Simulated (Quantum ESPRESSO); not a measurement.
**Relaxation of cell and atoms, with input and output: Rb (part 1 of 2)**

The run: relaxation of cell and atoms of Rb (1 atom in the cell). Method and program: Kohn-Sham DFT of a periodic cell, LDA, JTH 2.0 LDA, no spin polarisation (Quantum ESPRESSO 7.5).

The structure derives from an entry of the Crystallography Open Database.

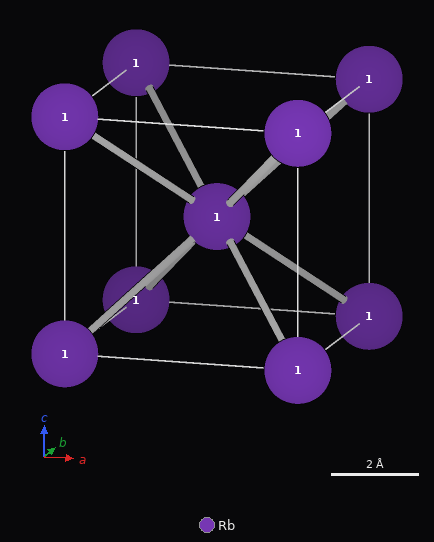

Fig. 1: The structure (ball-and-stick view of the cell 2 times as large as that of the calculation, set on its symmetry axes, seen slightly off an axis; atoms are numbered from 1 in the order of the input). An atom can appear more than once, as a periodic image. Near neighbours in the periodic cell (some may lie outside the picture): Rb has 8 Rb at 4.85 Å.

### The input
```
&CONTROL
  calculation = 'vc-relax'
  prefix = 'pwscf'
  outdir = './tmp'
  pseudo_dir = './pseudo'
  tprnfor = .true.
  tstress = .true.
  disk_io = 'low'
  nstep = 40
  forc_conv_thr = 0.0004
  etot_conv_thr = 1d-05
/
&SYSTEM
  ibrav = 0
  nat = 1
  ntyp = 1
  ecutwfc = 36
  ecutrho = 216
  nbnd = 10
  occupations = 'smearing'
  smearing = 'fd'
  degauss = 0.00367493
/
&ELECTRONS
  conv_thr = 2d-10
  electron_maxstep = 120
  mixing_beta = 0.5
/
&IONS
  ion_dynamics = 'bfgs'
/
&CELL
  cell_dynamics = 'bfgs'
  press = 0
  press_conv_thr = 0.3
/
ATOMIC_SPECIES
Rb    85.4678 Rb.LDA_PW-JTH.UPF
CELL_PARAMETERS bohr
  -5.2959574643    5.2959574643    5.2959574643
   5.2959574643   -5.2959574643    5.2959574643
   5.2959574643    5.2959574643   -5.2959574643
ATOMIC_POSITIONS bohr
Rb     0.0000000000    0.0000000000    0.0000000000
K_POINTS automatic
7 7 7 0 0 0
```

Machine: 1 thread of Arm Neoverse V2, 24 GiB of memory available, shared host.

Launch command:
```bash
OMP_NUM_THREADS=1 pw.x -in pw.in > pw.out
```

### Output
```
This program is part of the open-source Quantum ESPRESSO suite
     for quantum simulation of materials; please cite
         "P. Giannozzi et al., J. Phys.:Condens. Matter 21 395502 (2009);
         "P. Giannozzi et al., J. Phys.:Condens. Matter 29 465901 (2017);
         "P. Giannozzi et al., J. Chem. Phys. 152 154105 (2020);
          URL
     in publications or presentations arising from this work. More details at

     file Rb.LDA_PW-JTH.UPF: wavefunction(s)  4S 5S 4P 0P 0D renormalized
     Message from routine setup:
     using ibrav=0 with symmetry is DISCOURAGED, use correct ibrav instead

     G-vector sticks info
     --------------------
     sticks:   dense  smooth     PW     G-vecs:    dense   smooth      PW
     Sum        1363     917    277                31677    17357    2899

     Using Slab Decomposition

     bravais-lattice index     =            0
     lattice parameter (alat)  =       9.1729  a.u.
     unit-cell volume          =     594.1464 (a.u.)^3
     number of atoms/cell      =            1
     number of atomic types    =            1
     number of electrons       =         9.00
     number of Kohn-Sham states=           10
     kinetic-energy cutoff     =      36.0000  Ry
     charge density cutoff     =     216.0000  Ry
     scf convergence threshold =      2.0E-10
     mixing beta               =       0.5000
     number of iterations used =            8  plain     mixing
     energy convergence thresh.=      1.0E-05
     force convergence thresh. =      4.0E-04
     press convergence thresh. =      3.0E-01
     Exchange-correlation= SLA PW NOGX NOGC
                           (   1   4   0   0   0   0   0)
     nstep                     =           40

     celldm(1)=   9.172867  celldm(2)=   0.000000  celldm(3)=   0.000000
     celldm(4)=   0.000000  celldm(5)=   0.000000  celldm(6)=   0.000000

     crystal axes: (cart. coord. in units of alat)
               a(1) = (  -0.577350   0.577350   0.577350 )
               a(2) = (   0.577350  -0.577350   0.577350 )
               a(3) = (   0.577350   0.577350  -0.577350 )

     reciprocal axes: (cart. coord. in units 2 pi/alat)
               b(1) = ( -0.000000  0.866025  0.866025 )
               b(2) = (  0.866025 -0.000000  0.866025 )
               b(3) = (  0.866025  0.866025  0.000000 )

     PseudoPot. # 1 for Rb read from file:
     Rb.LDA_PW-JTH.UPF
     Pseudo is Projector augmented-wave + core cor, Zval =  9.0
     Generated using ATOMPAW code
     Shape of augmentation charge: BESSEL
     Using radial grid of 1066 points,  5 beta functions with:
                l(1) =   0
                l(2) =   0
                l(3) =   1
                l(4) =   1
                l(5) =   2
     Q(r) pseudized with 0 coefficients

     atomic species   valence    mass     pseudopotential
     Rb                9.00    85.46780     Rb( 1.00)

     48 Sym. Ops., with inversion, found

   Cartesian axes

     site n.     atom                  positions (alat units)
         1        Rb     tau(   1) = (   0.0000000   0.0000000   0.0000000  )

     number of k points=    20  Fermi-Dirac smearing, width (Ry)=  0.0037
                       cart. coord. in units 2pi/alat
        k(    1) = (   0.0000000   0.0000000   0.0000000), wk =   0.0058309
        k(    2) = (   0.1237179   0.1237179   0.0000000), wk =   0.0699708
        k(    3) = (   0.2474358   0.2474358   0.0000000), wk =   0.0699708
        k(    4) = (   0.3711537   0.3711537   0.0000000), wk =   0.0699708
        k(    5) = (   0.2474358   0.1237179   0.1237179), wk =   0.1399417
        k(    6) = (   0.3711537   0.2474358   0.1237179), wk =   0.2798834
        k(    7) = (   0.4948717   0.3711537   0.1237179), wk =   0.1399417
        k(    8) = (   0.4948717   0.2474358   0.2474358), wk =   0.1399417
        k(    9) = (   0.2474358   0.2474358   0.2474358), wk =   0.0466472
        k(   10) = (   0.3711537   0.3711537   0.2474358), wk =   0.1399417
        k(   11) = (  -0.0000000  -0.0000000   0.2474358), wk =   0.0349854
        k(   12) = (   0.4948717   0.3711537   0.3711537), wk =   0.0466472
        k(   13) = (  -0.0000000  -0.1237179   0.3711537), wk =   0.1399417
        k(   14) = (  -0.0000000  -0.2474358   0.4948717), wk =   0.1399417
        k(   15) = (   0.1237179  -0.1237179   0.4948717), wk =   0.1399417
        k(   16) = (  -0.7423075  -0.2474358  -0.2474358), wk =   0.1399417
        k(   17) = (  -0.0000000  -0.0000000   0.4948717), wk =   0.0349854
        k(   18) = (  -0.0000000  -0.1237179   0.6185896), wk =   0.1399417
        k(   19) = (  -0.7423075  -0.1237179  -0.1237179), wk =   0.0466472
        k(   20) = (  -0.0000000  -0.0000000   0.7423075), wk =   0.0349854

     Dense  grid:    31677 G-vectors     FFT dimensions: (  45,  45,  45)

     Smooth grid:    17357 G-vectors     FFT dimensions: (  36,  36,  36)

     Check: negative core charge=   -0.000002

     Initial potential from superposition of free atoms

     starting charge       8.9816, renormalised to       9.0000

     negative rho (up, down):  6.038E-06 0.000E+00
     Starting wfcs are   13 randomized atomic wfcs

     Self-consistent Calculation

     iteration #  1     ecut=    36.00 Ry     beta= 0.50
     Davidson diagonalization with overlap
     ethr =  1.00E-02,  avg # of iterations =  8.4

     Threshold (ethr) on eigenvalues was too large:
     Diagonalizing with lowered threshold

     Davidson diagonalization with overlap
     ethr =  1.24E-05,  avg # of iterations =  7.1

     negative rho (up, down):  1.553E-05 0.000E+00

     total energy              =    -232.69883611 Ry
     estimated scf accuracy    <       0.00109840 Ry

     iteration #  2     ecut=    36.00 Ry     beta= 0.50
     Davidson diagonalization with overlap
     ethr =  1.22E-05,  avg # of iterations =  1.4

     negative rho (up, down):  2.464E-05 0.000E+00

     total energy              =    -232.69893395 Ry
     estimated scf accuracy    <       0.00013721 Ry

     iteration #  3     ecut=    36.00 Ry     beta= 0.50
     Davidson diagonalization with overlap
     ethr =  1.52E-06,  avg # of iterations =  2.6

     negative rho (up, down):  3.336E-05 0.000E+00

     total energy              =    -232.69895364 Ry
     estimated scf accuracy    <       0.00001499 Ry

     iteration #  4     ecut=    36.00 Ry     beta= 0.50
     Davidson diagonalization with overlap
     ethr =  1.67E-07,  avg # of iterations =  2.0

     negative rho (up, down):  3.336E-05 0.000E+00

     total energy              =    -232.69895499 Ry
     estimated scf accuracy    <       0.00000021 Ry

     iteration #  5     ecut=    36.00 Ry     beta= 0.50
     Davidson diagonalization with overlap
     ethr =  2.31E-09,  avg # of iterations =  3.0

     negative rho (up, down):  3.444E-05 0.000E+00

     total energy              =    -232.69895511 Ry
     estimated scf accuracy    <       0.00000001 Ry

     iteration #  6     ecut=    36.00 Ry     beta= 0.50
     Davidson diagonalization with overlap
     ethr =  1.49E-10,  avg # of iterations =  2.9

     negative rho (up, down):  3.436E-05 0.000E+00

     End of self-consistent calculation

          k = 0.0000 0.0000 0.0000 (  2171 PWs)   bands (ev):

   -26.9612 -10.9919 -10.9919 -10.9919  -0.1369   5.6178   5.6178   5.6178
     6.6188   6.6188

          k = 0.1237 0.1237 0.0000 (  2165 PWs)   bands (ev):

   -26.9602 -11.0131 -10.9988 -10.9919   0.1110   5.1989   5.3185   5.8469
     6.3398   6.5480

          k = 0.2474 0.2474 0.0000 (  2166 PWs)   bands (ev):

   -26.9581 -11.0601 -11.0144 -10.9919   0.8057   4.1424   4.8395   6.4447
     6.5095   6.5735

          k = 0.3712 0.3712 0.0000 (  2168 PWs)   bands (ev):

   -26.9564 -11.0968 -11.0269 -10.9919   1.7771   3.0848   4.5508   6.2717
     6.9183   7.5143

          k = 0.2474 0.1237 0.1237 (  2157 PWs)   bands (ev):

   -26.9587 -11.0453 -11.0071 -10.9968   0.5843   4.5712   4.8201   6.1814
     6.2214   6.8772

          k = 0.3712 0.2474 0.1237 (  2168 PWs)   bands (ev):

   -26.9568 -11.0803 -11.0258 -10.9987   1.4412   3.6496   4.3931   6.1656
     6.6353   7.1465

          k = 0.4949 0.3712 0.1237 (  2177 PWs)   bands (ev):

   -26.9559 -11.0950 -11.0354 -10.9991   2.3081   2.8027   4.2446   5.9101
     7.1221   7.1563

          k = 0.4949 0.2474 0.2474 (  2173 PWs)   bands (ev):

   -26.9557 -11.0802 -11.0507 -11.0048   2.3902   3.3010   3.5935   5.9347
     6.5787   7.0965

          k = 0.2474 0.2474 0.2474 (  2178 PWs)   bands (ev):

   -26.9573 -11.0731 -11.0096 -11.0096   1.2461   4.0941   4.0941   6.1877
     6.8924   6.8924

          k = 0.3712 0.3712 0.2474 (  2179 PWs)   bands (ev):

   -26.9562 -11.0811 -11.0340 -11.0116   2.2146   3.2767   3.8646   5.4760
     7.0953   7.2520

          k =-0.0000-0.0000 0.2474 (  2154 PWs)   bands (ev):

   -26.9593 -11.0180 -11.0060 -11.0060   0.3529   5.2360   5.2360   5.3668
     5.9273   7.0525

          k = 0.4949 0.3712 0.3712 (  2163 PWs)   bands (ev):

   -26.9559 -11.0572 -11.0572 -11.0222   3.1273   3.1273   3.2444   4.8536
     7.2644   7.2644

          k =-0.0000-0.1237 0.3712 (  2166 PWs)   bands (ev):

   -26.9573 -11.0575 -11.0220 -11.0083   1.0318   4.2023   4.9108   5.4236
     6.5115   6.9680

          k =-0.0000-0.2474 0.4949 (  2161 PWs)   bands (ev):

   -26.9556 -11.0914 -11.0348 -11.0072   1.9972   3.1739   4.6732   5.3003
     6.7746   7.4908

          k = 0.1237-0.1237 0.4949 (  2160 PWs)   bands (ev):

   -26.9555 -11.0772 -11.0426 -11.0155   1.8452   3.6653   4.3297   5.5812
     6.2169   7.1491

          k =-0.7423-0.2474-0.2474 (  2171 PWs)   bands (ev):

   -26.9547 -11.0849 -11.0556 -11.0158   2.7874   2.9193   3.9314   5.6322
     6.4367   7.0304

          k =-0.0000-0.0000 0.4949 (  2162 PWs)   bands (ev):

   -26.9554 -11.0573 -11.0391 -11.0391   1.6572   4.0085   4.9784   4.9784
     5.9015   6.7884

          k =-0.0000-0.1237 0.6186 (  2167 PWs)   bands (ev):

   -26.9539 -11.0791 -11.0526 -11.0411   2.5287   3.3734   4.6208   4.9485
     5.8502   7.5395

          k =-0.7423-0.1237-0.1237 (  2163 PWs)   bands (ev):

   -26.9532 -11.0724 -11.0724 -11.0446   3.1396   3.1396   4.0791   5.5682
     5.5682   7.1959

          k =-0.0000-0.0000 0.7423 (  2178 PWs)   bands (ev):

   -26.9526 -11.0703 -11.0667 -11.0667   3.0332   3.2922   4.9980   5.1580
     5.1580   7.2618

     the Fermi energy is     1.8906 ev

!    total energy              =    -232.69895511 Ry
     total all-electron energy =      -232.698955 Ry
     estimated scf accuracy    <          6.6E-11 Ry
     smearing contrib. (-TS)   =      -0.00057769 Ry
     internal energy E=F+TS    =    -232.69837742 Ry

     The total energy is F=E-TS. E is the sum of the following terms:
     one-electron contribution =     -24.82583737 Ry
     hartree contribution      =      14.06194421 Ry
     xc contribution           =     -10.04318577 Ry
     ewald contribution        =     -27.83046430 Ry
     one-center paw contrib.   =    -184.06083419 Ry

     convergence has been achieved in   6 iterations

     negative rho (up, down):  3.436E-05 0.000E+00

     Forces acting on atoms (cartesian axes, Ry/au):

     atom    1 type  1   force =     0.00000000    0.00000000    0.00000000

     Total force =     0.000000     Total SCF correction =     0.000000

     Computing stress (Cartesian axis) and pressure
```

The LDA cell relaxation behind this took 87 s of wall time on one thread of Arm Neoverse V2. The machine was shared with other jobs.
